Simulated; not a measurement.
**CH5BrSn: geometry relaxation**

System: CH5BrSn.
Method: RKS PBE0-D4/def2-SVP.

The input holds or restrains some coordinates. Figures and captions count atoms from 1; the log counts them from 0 in places.

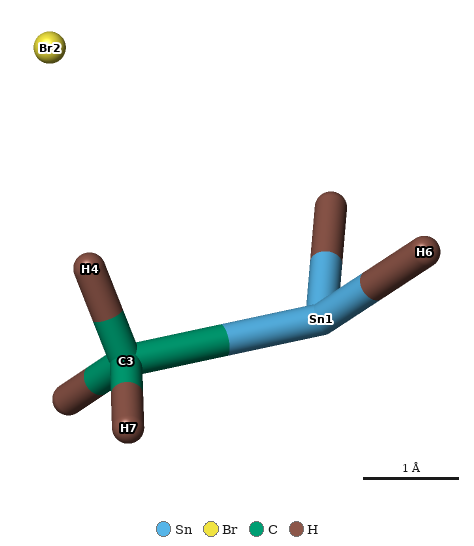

Fig. 1: The structure as given in the input (stick view, seen at a tilt; atoms are numbered from 1 in the order of the input). Sticks mark near contacts. Bond lengths as drawn: C–H 1.09 to 1.10 Å, C–Sn 2.22 Å and H–Sn 1.79 Å.

Input:
```yaml
crystal:
  periodic: [false, false, false]
  atoms:
    - {symbol: Sn, position_ang: [-1.012000, -1.129600, 0.119700]}
    - {symbol: Br, position_ang: [1.678500, 1.391000, -2.196000]}
    - {symbol: C, position_ang: [0.259600, 0.514100, 0.897600]}
    - {symbol: H, position_ang: [0.777900, 0.893000, 0.010200]}
    - {symbol: H, position_ang: [-2.199000, -0.641000, -1.121200]}
    - {symbol: H, position_ang: [-0.123600, -2.453900, -0.683200]}
    - {symbol: H, position_ang: [0.972000, 0.134300, 1.626300]}
    - {symbol: H, position_ang: [-0.353400, 1.292000, 1.346600]}
basis:
  gaussian: {orbitals: def2-SVP}
hamiltonian: {xc: pbe0, dispersion: d4}
relax: {f_tol: 0.04, max_steps: 150, escape_saddle: false, constraints: [{distance: [1, 3]}, {distance: [0, 1]}, {distance: [2, 3]}]}
```

Command:
```bash
dft run in.yaml --threads 4 --pin off --events-out ev --progress --plain --max-ram 9574MiB
```

What the program printed:
```
Functional definition: PBE0
  name "PBE0"
  cite "Adamo & Barone, J. Chem. Phys. 110, 6158 (1999) doi:10.1063/1.478522"
  cite "Perdew, Burke & Ernzerhof, Phys. Rev. Lett. 77, 3865 (1996) doi:10.1103/PhysRevLett.77.3865"
  parent pbe
  parameter a = 0.25
  parameter kappa = 0.804
  parameter beta = 0.06672455060314922
  exchange = (1 - a)*pbe_x(kappa = kappa, mu = beta*pi^2/3) + a*exact_x
  correlation = pbe_c(beta = beta)
1133 factors; integrals over basis functions are off by at most 2.7e-4 eV
mean field evaluation 1: about -76967.0565 eV, gradient 4.7e1 eV
mean field evaluation 2: about -76768.9121 eV, gradient 1.5e2 eV
mean field evaluation 4: about -76968.8759 eV, gradient 3.4e1 eV
mean field evaluation 8: about -76974.6528 eV, gradient 4.1e0 eV
mean field evaluation 16: about -76974.7560 eV, gradient 2.3e-3 eV
mean field evaluation 32: about -76970.9826 eV, gradient 2.4e1 eV
mean field -76974.75601724 eV, -2828.7701082701 hartree, gradient 1.3e-5 eV, S^2 0.000000; 4 other end points of the search recorded, 0 dependent functions left out
the calculation of the forces begins
reference -76974.75604814 eV, -2828.7701094056 hartree; 34, 34 occupied and 63, 63 virtual orbitals, 1133 factors
relax step   1: F+E_penalty+E_count = -76974.87767643 eV  Δ(F+E_penalty+E_count) = +0.000e0 eV  max|allowed force component| = 8.767e-1 eV/Å  Δτ_max = 0.0000 Å  (103 SCF iters, accepted)
  distance Br 1 - H 3 held at 2.434420 Å   reaction = -5.4857e-1 eV/Å
  distance Sn 0 - Br 1 held at 4.353697 Å   reaction = +1.5724e0 eV/Å
  distance C 2 - H 3 held at 1.095299 Å   reaction = -1.3312e0 eV/Å
these checks for a lower state are left out or cut short: starts, cluster_reference, orbital_swaps, neighbouring_geometries, increment
1133 factors; integrals over basis functions are off by at most 2.6e-4 eV
mean field -76975.05580579 eV, -2828.7811252961 hartree, gradient 1.6e-5 eV, S^2 0.000000; 0 other end points of the search recorded, 0 dependent functions left out
the calculation of the forces begins
reference -76975.05583706 eV, -2828.7811264453 hartree; 34, 34 occupied and 63, 63 virtual orbitals, 1133 factors
relax step   2: F+E_penalty+E_count = -76975.17717615 eV  Δ(F+E_penalty+E_count) = -2.995e-1 eV  max|allowed force component| = 3.402e-1 eV/Å  Δτ_max = 0.1948 Å  (42 SCF iters, accepted)
  distance Br 1 - H 3 held at 2.434420 Å   reaction = -3.2802e-1 eV/Å
  distance Sn 0 - Br 1 held at 4.353697 Å   reaction = +1.1144e0 eV/Å
  distance C 2 - H 3 held at 1.095299 Å   reaction = -1.3813e0 eV/Å
these checks for a lower state are left out or cut short: starts, cluster_reference, orbital_swaps, neighbouring_geometries, increment
1133 factors; integrals over basis functions are off by at most 2.5e-4 eV
mean field evaluation 64: about -76975.1414 eV, gradient 1.2e-2 eV
mean field -76975.14136104 eV, -2828.7842693933 hartree, gradient 2.8e-5 eV, S^2 0.000000; 0 other end points of the search recorded, 0 dependent functions left out
the calculation of the forces begins
reference -76975.14139292 eV, -2828.7842705649 hartree; 34, 34 occupied and 63, 63 virtual orbitals, 1133 factors
relax step   3: F+E_penalty+E_count = -76975.26231532 eV  Δ(F+E_penalty+E_count) = -8.514e-2 eV  max|allowed force component| = 2.713e-1 eV/Å  Δτ_max = 0.1246 Å  (39 SCF iters, accepted)
  distance Br 1 - H 3 held at 2.434420 Å   reaction = -2.2921e-1 eV/Å
  distance Sn 0 - Br 1 held at 4.353697 Å   reaction = +8.5623e-1 eV/Å
  distance C 2 - H 3 held at 1.095299 Å   reaction = -1.3679e0 eV/Å
these checks for a lower state are left out or cut short: starts, cluster_reference, orbital_swaps, neighbouring_geometries, increment
1133 factors; integrals over basis functions are off by at most 2.9e-4 eV
mean field -76975.14840992 eV, -2828.7845284349 hartree, gradient 1.7e-5 eV, S^2 0.000000; 0 other end points of the search recorded, 0 dependent functions left out
the calculation of the forces begins
reference -76975.14844209 eV, -2828.7845296172 hartree; 34, 34 occupied and 63, 63 virtual orbitals, 1133 factors
relax step   4: F+E_penalty+E_count = -76975.26884117 eV  Δ(F+E_penalty+E_count) = -6.526e-3 eV  max|allowed force component| = 3.039e-1 eV/Å  Δτ_max = 0.2002 Å  (41 SCF iters, accepted)
  distance Br 1 - H 3 held at 2.434420 Å   reaction = -1.6754e-1 eV/Å
  distance Sn 0 - Br 1 held at 4.353697 Å   reaction = +8.0409e-1 eV/Å
  distance C 2 - H 3 held at 1.095299 Å   reaction = -8.7107e-1 eV/Å
these checks for a lower state are left out or cut short: starts, cluster_reference, orbital_swaps, neighbouring_geometries, increment
1133 factors; integrals over basis functions are off by at most 2.8e-4 eV
mean field -76975.16609351 eV, -2828.7851782949 hartree, gradient 5.6e-6 eV, S^2 0.000000; 0 other end points of the search recorded, 0 dependent functions left out
the calculation of the forces begins
reference -76975.16612553 eV, -2828.7851794717 hartree; 34, 34 occupied and 63, 63 virtual orbitals, 1133 factors
relax step   5: F+E_penalty+E_count = -76975.28662229 eV  Δ(F+E_penalty+E_count) = -1.778e-2 eV  max|allowed force component| = 1.680e-1 eV/Å  Δτ_max = 0.1213 Å  (41 SCF iters, accepted)
  distance Br 1 - H 3 held at 2.434420 Å   reaction = -1.3225e-1 eV/Å
  distance Sn 0 - Br 1 held at 4.353697 Å   reaction = +7.8793e-1 eV/Å
  distance C 2 - H 3 held at 1.095299 Å   reaction = -1.1028e0 eV/Å
these checks for a lower state are left out or cut short: starts, cluster_reference, orbital_swaps, neighbouring_geometries, increment
1133 factors; integrals over basis functions are off by at most 2.9e-4 eV
mean field -76975.16949325 eV, -2828.7853032330 hartree, gradient 1.7e-5 eV, S^2 0.000000; 0 other end points of the search recorded, 0 dependent functions left out
the calculation of the forces begins
reference -76975.16952531 eV, -2828.7853044113 hartree; 34, 34 occupied and 63, 63 virtual orbitals, 1133 factors
relax step   6: F+E_penalty+E_count = -76975.29013591 eV  Δ(F+E_penalty+E_count) = -3.514e-3 eV  max|allowed force component| = 8.530e-2 eV/Å  Δτ_max = 0.0232 Å  (36 SCF iters, accepted)
  distance Br 1 - H 3 held at 2.434420 Å   reaction = -1.3874e-1 eV/Å
  distance Sn 0 - Br 1 held at 4.353697 Å   reaction = +8.3012e-1 eV/Å
  distance C 2 - H 3 held at 1.095299 Å   reaction = -1.0362e0 eV/Å
these checks for a lower state are left out or cut short: starts, cluster_reference, orbital_swaps, neighbouring_geometries, increment
1133 factors; integrals over basis functions are off by at most 2.9e-4 eV
mean field evaluation 96: about -76975.1615 eV, gradient 2.7e-1 eV
mean field -76975.16986698 eV, -2828.7853169673 hartree, gradient 1.2e-5 eV, S^2 0.000000; 0 other end points of the search recorded, 0 dependent functions left out
the calculation of the forces begins
reference -76975.16989906 eV, -2828.7853181462 hartree; 34, 34 occupied and 63, 63 virtual orbitals, 1133 factors
relax step   7: F+E_penalty+E_count = -76975.29052477 eV  Δ(F+E_penalty+E_count) = -3.889e-4 eV  max|allowed force component| = 3.239e-3 eV/Å  Δτ_max = 0.0037 Å  (31 SCF iters, accepted)
  distance Br 1 - H 3 held at 2.434420 Å   reaction = -1.5593e-1 eV/Å
  distance Sn 0 - Br 1 held at 4.353697 Å   reaction = +8.4096e-1 eV/Å
  distance C 2 - H 3 held at 1.095299 Å   reaction = -1.0647e0 eV/Å
1133 factors; integrals over basis functions are off by at most 2.9e-4 eV
mean field evaluation 128: about -76974.9007 eV, gradient 3.3e0 eV
```

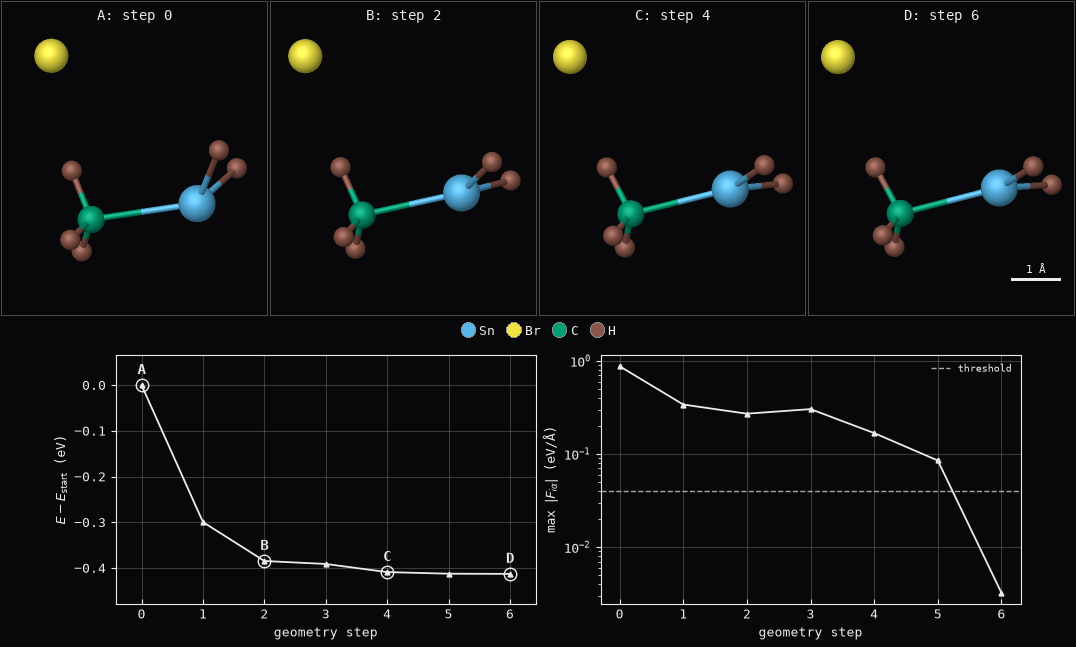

Fig. 2: Frames of the restrained relaxation (ball-and-stick view, seen on its broad side) above the curves, on which the letters mark them (the first geometry is step 0 here and step 1 in the log).

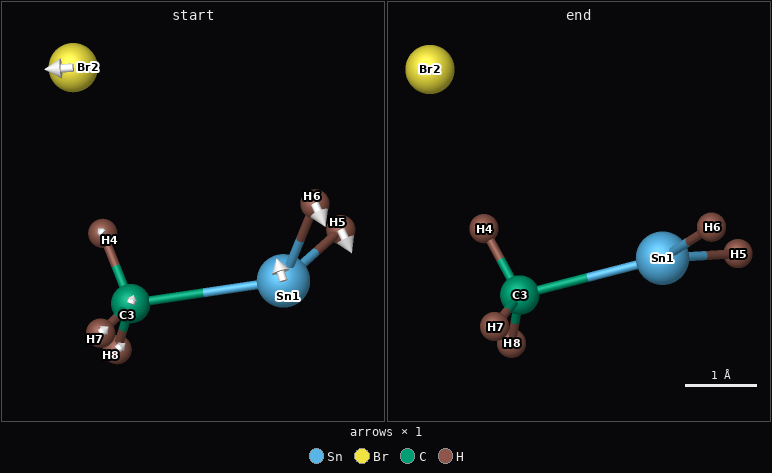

Fig. 3: Before (left) and after (right) the restrained relaxation, at one scale (ball-and-stick view, seen on its broad side). The white arrows give the displacements, at true length. The atom that moves furthest after the best rigid fit is Br2 (0.42 Å). Largest moves by element: Br 0.42 Å, H 0.38 Å, Sn 0.34 Å, C 0.13 Å. Distances before and after: Sn1–C3 2.219 → 2.115 Å, Sn1–H5 1.785 → 1.703 Å, C3–H7 1.088 → 1.098 Å. Among the angles that change: H5–Sn1–H6 102.8° → 113.9°, C3–Sn1–H5 115.0° → 123.0°. Over 6 geometry steps the energy falls by 0.413 eV. Largest force component: 0.88 eV/Å at the start, 0.0032 eV/Å at the end. (Atoms are counted from 1 in the order of the input.)

```
mean field -76975.16986698 eV, -2828.7853169673 hartree, gradient 1.2e-5 eV, S^2 0.000000; 5 other end points of the search recorded, 0 dependent functions left out
the calculation of the forces begins
reference -76975.16989906 eV, -2828.7853181462 hartree; 34, 34 occupied and 63, 63 virtual orbitals, 1133 factors
Total energy: -76975.29055685 eV, -2828.7897522385 hartree
Atom 0 at    -0.863697    -1.030068    -0.170889 Å, force     0.540134     0.529862    -0.366598 eV/Å
Atom 1 at     1.929993     1.705623    -2.085562 Å, force    -0.469547    -0.479341     0.240949 eV/Å
Atom 2 at     0.266823     0.491088     0.768405 Å, force    -0.558734    -0.449089     0.788928 eV/Å
Atom 3 at     0.839976     0.950954    -0.043812 Å, force     0.486793     0.398368    -0.657721 eV/Å
Atom 4 at    -2.411641    -0.763737    -0.829747 Å, force    -0.001562     0.000995    -0.000464 eV/Å
Atom 5 at    -0.287636    -2.619074    -0.381537 Å, force     0.001250    -0.001444     0.000138 eV/Å
Atom 6 at     0.937313     0.043590     1.513882 Å, force    -0.000608     0.001616    -0.002912 eV/Å
Atom 7 at    -0.411131     1.221525     1.229260 Å, force     0.002274    -0.000967    -0.002320 eV/Å
Dipole moment:    -1.371843    -1.285021     1.181714 e Å
```

Trajectory as extended XYZ (Å, eV, eV/Å), 7 frames, from step=1 to step=7:
```
8
Properties=species:S:1:pos:R:3:forces:R:3 step=1 energy=-76974.87768
Sn   -1.0120   -1.1296    0.1197    1.1667   0.9213  -1.7131
Br    1.6785    1.3910   -2.1960   -0.3061  -0.2688   0.3376
C     0.2596    0.5141    0.8976   -0.8161  -0.7944   0.6041
H     0.7779    0.8930    0.0102    0.2658   0.0575  -1.0227
H    -2.1990   -0.6410   -1.1212    0.1972  -0.2078   0.7777
H    -0.1236   -2.4539   -0.6832   -0.4036   0.3172   0.6512
H     0.9720    0.1343    1.6263    0.2011  -0.2341   0.2349
H    -0.3534    1.2920    1.3466   -0.3049   0.2091   0.1303
8
Properties=species:S:1:pos:R:3:forces:R:3 step=2 energy=-76975.17718
Sn   -0.9464   -1.0857   -0.0095    0.8882   0.9477  -0.2890
Br    1.7955    1.5377   -2.1435   -0.4153  -0.3884   0.3602
C     0.2512    0.4939    0.8538   -0.8456  -0.7592   0.8708
H     0.7364    0.8261   -0.0703    0.6146   0.5126  -0.7911
H    -2.2719   -0.6514   -0.9867   -0.1842  -0.0618   0.0588
H    -0.1573   -2.4985   -0.5404   -0.0535  -0.1762   0.0861
H     0.9672    0.1028    1.5900    0.0051  -0.0438  -0.1467
H    -0.3749    1.2751    1.3068   -0.0092  -0.0310  -0.1492
8
Properties=species:S:1:pos:R:3:forces:R:3 step=3 energy=-76975.26231
Sn   -0.8943   -1.0418   -0.0747    0.4423   0.3438  -0.6743
Br    1.8690    1.6264   -2.1240   -0.4494  -0.4351   0.3285
C     0.2603    0.4911    0.7994   -0.6455  -0.4401   1.2374
H     0.8013    0.9030   -0.0592    0.5797   0.4833  -0.7469
H    -2.3535   -0.7013   -0.9068    0.0558  -0.0713   0.1227
H    -0.2155   -2.5689   -0.4556   -0.1034   0.0677   0.0891
H     0.9399    0.0573    1.5526   -0.0341   0.1083  -0.1981
H    -0.4072    1.2340    1.2683    0.1546  -0.0566  -0.1584
8
Properties=species:S:1:pos:R:3:forces:R:3 step=4 energy=-76975.26884
Sn   -0.8405   -1.0267   -0.2669    0.5636   0.6386  -0.0260
Br    1.9786    1.7690   -2.0533   -0.4666  -0.5007   0.1383
C     0.2687    0.4869    0.7424   -0.5007  -0.4459   0.5259
H     0.8557    0.9682   -0.0473    0.4207   0.3651  -0.4824
H    -2.4587   -0.7897   -0.7616    0.0771  -0.0079  -0.0715
H    -0.3236   -2.6547   -0.3109    0.0008   0.0586  -0.0877
H     0.9323    0.0362    1.4907   -0.0026  -0.0932   0.0112
H    -0.4123    1.2107    1.2069   -0.0923  -0.0146  -0.0077
8
Properties=species:S:1:pos:R:3:forces:R:3 step=5 energy=-76975.28662
Sn   -0.8688   -1.0307   -0.1491    0.4430   0.3858  -0.5024
Br    1.9185    1.6906   -2.0933   -0.4694  -0.4740   0.2626
C     0.2689    0.4959    0.7783   -0.5816  -0.4576   0.8621
H     0.8351    0.9453   -0.0446    0.5022   0.4106  -0.6800
H    -2.4111   -0.7622   -0.8542    0.1559  -0.0148   0.0959
H    -0.2805   -2.6233   -0.4046   -0.0533   0.1680   0.0517
H     0.9425    0.0538    1.5259   -0.0130   0.0038  -0.0480
H    -0.4046    1.2305    1.2416    0.0162  -0.0218  -0.0419
8
Properties=species:S:1:pos:R:3:forces:R:3 step=6 energy=-76975.29014
Sn   -0.8634   -1.0290   -0.1678    0.5293   0.5120  -0.3885
Br    1.9294    1.7045   -2.0869   -0.4702  -0.4795   0.2433
C     0.2686    0.4936    0.7704   -0.5875  -0.5070   0.6855
H     0.8401    0.9510   -0.0444    0.4904   0.4048  -0.6484
H    -2.4114   -0.7627   -0.8310    0.0178  -0.0023   0.0102
H    -0.2863   -2.6189   -0.3825   -0.0066   0.0189   0.0051
H     0.9354    0.0420    1.5133    0.0542  -0.0091   0.0550
H    -0.4123    1.2192    1.2289   -0.0275   0.0623   0.0379
8
Properties=species:S:1:pos:R:3:forces:R:3 step=7 energy=-76975.29053
Sn   -0.8637   -1.0301   -0.1709    0.5401   0.5299  -0.3666
Br    1.9300    1.7056   -2.0856   -0.4695  -0.4793   0.2409
C     0.2668    0.4911    0.7684   -0.5587  -0.4491   0.7889
H     0.8400    0.9510   -0.0438    0.4868   0.3984  -0.6577
H    -2.4116   -0.7637   -0.8297   -0.0016   0.0010  -0.0005
H    -0.2876   -2.6191   -0.3815    0.0013  -0.0014   0.0001
H     0.9373    0.0436    1.5139   -0.0006   0.0016  -0.0029
H    -0.4111    1.2215    1.2293    0.0023  -0.0010  -0.0023
```

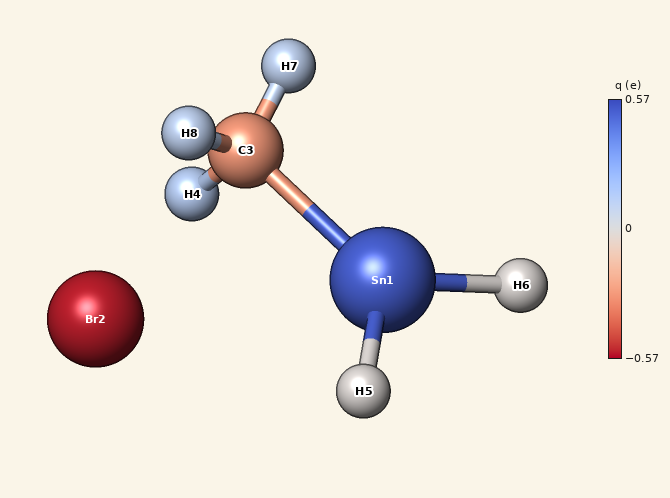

Fig. 4: Mulliken charges, as the colour of each atom (ball-and-stick view, seen at a tilt; atoms are numbered from 1 in the order of the input). By element: Sn +0.52, Br −0.54, C −0.28 and H −0.02 to +0.13 e.

Key numbers:

- outcome: converged under the restraints of the input
- total energy: −76975.2906 eV
- mean-field energy: −76975.1699 eV
- dispersion energy: −0.1207 eV
- SCF solution under orbital rotations: stable
- largest force (length of the vector) at the end, held atoms and coordinates included: 1.066 eV/Å
- dipole moment: 10.66 D
- hardware: 4 threads of Arm Neoverse V1, 95 GiB of memory available, shared host
- wall time: 18 s (CPU time 60 s)
- peak memory: 0.23 GiB
